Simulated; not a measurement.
# Neighbours in CdTe, shell by shell

CdTe in the hexagonal space group P6₃mc, a = 4.524 Å and c = 7.427 Å. The picture shows the structure after relaxing cell and atoms with LDA.

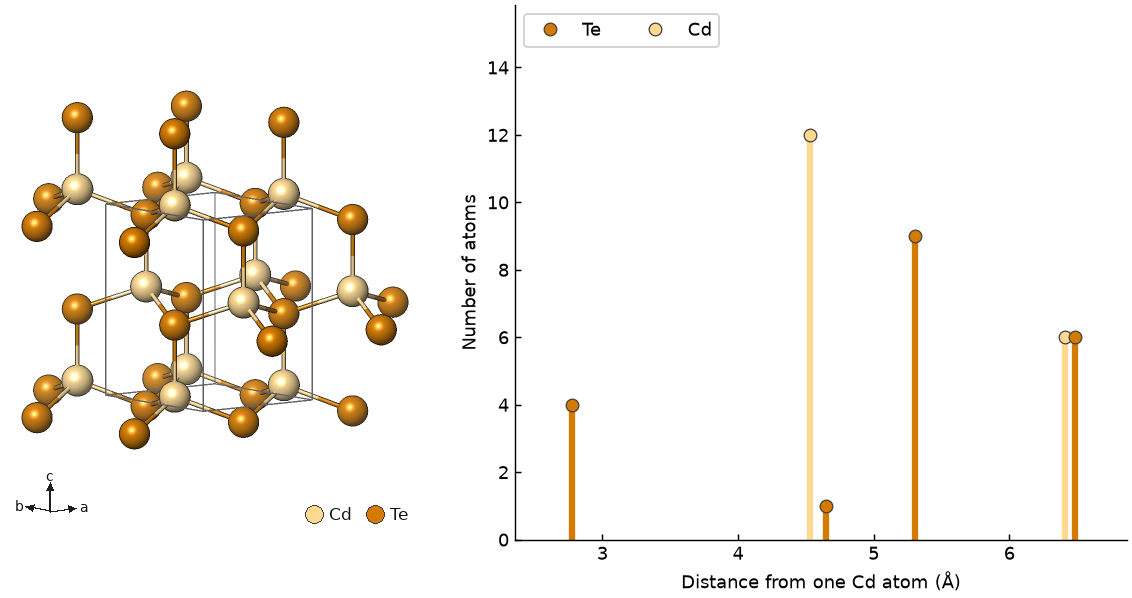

Counting outward from one Cd, the atoms come in shells: 4 Te at 2.78 Å, 12 Cd at 4.53 Å, 1 Te at 4.65 Å and 9 Te at 5.31 Å. These are the distances at which a pair distribution function of the crystal peaks. The nearest other Cd atoms lie 4.53 Å away, 1.63 times as far as the first shell.

| distance (Å) | element | atoms |
| --- | --- | --- |
| 2.775 | Te | 4 |
| 4.532 | Cd | 12 |
| 4.648 | Te | 1 |
| 5.308 | Te | 9 |
| 6.409 | Cd | 6 |
| 6.486 | Te | 6 |

The run (cell relaxation, LDA, CdTe, 4 atoms, k-mesh 9×9×6, cutoff 420 eV) took 21 s on 4 threads of Arm Neoverse V1, shared host.
